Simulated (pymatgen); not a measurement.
# CoAs₃: X-ray and neutron lines compared

CoAs₃ (space group Im3̄, No. 204); a = 8.195 Å. Both patterns were computed from this one structure by kinematic theory, for X-rays of 0.7749 Å and neutrons of 1.909 Å (nuclear scattering alone). The axis Q = 4π sin θ/λ doesn’t depend on the wavelength, so lines of the same planes stand at the same place.

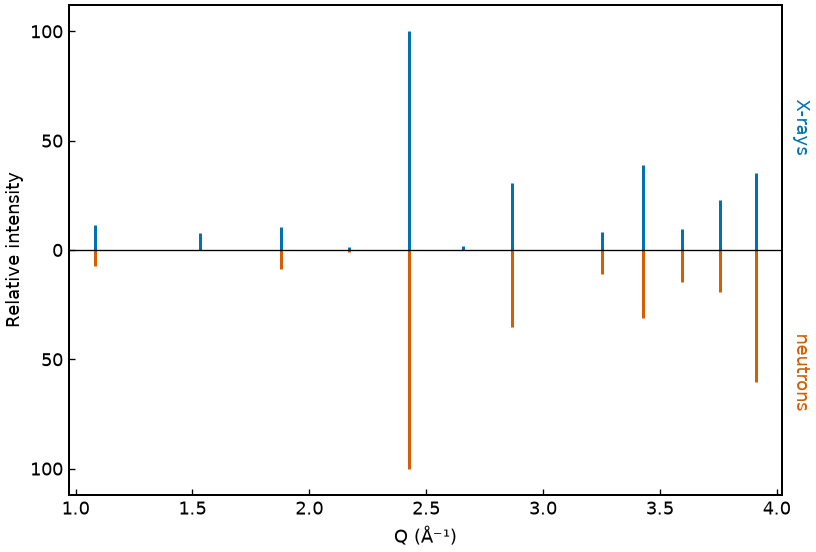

(301), at d = 2.591 Å, is the strongest line with both in the range shown. (431) goes from 35 % with X-rays to 61 % with neutrons. X-rays scatter from electrons, so As with 33 of them outweighs Co with 27, and the atoms' scattering falls off towards high Q. Neutrons scatter from nuclei, without such a fall-off, and with scattering lengths that have nothing to do with the number of electrons: 6.6 fm for As and 2.5 fm for Co. Both patterns are scaled to their strongest line in the range shown; lines under about 0.5 % are missing.

Wall times of the underlying runs (pymatgen, CoAs3), all on 1 thread of AMD EPYC 7R43 (Zen 3), shared host:

| run | wall time |
| --- | --- |
| X-ray powder pattern | 2.1 s |
| neutron powder pattern | 2.8 s |
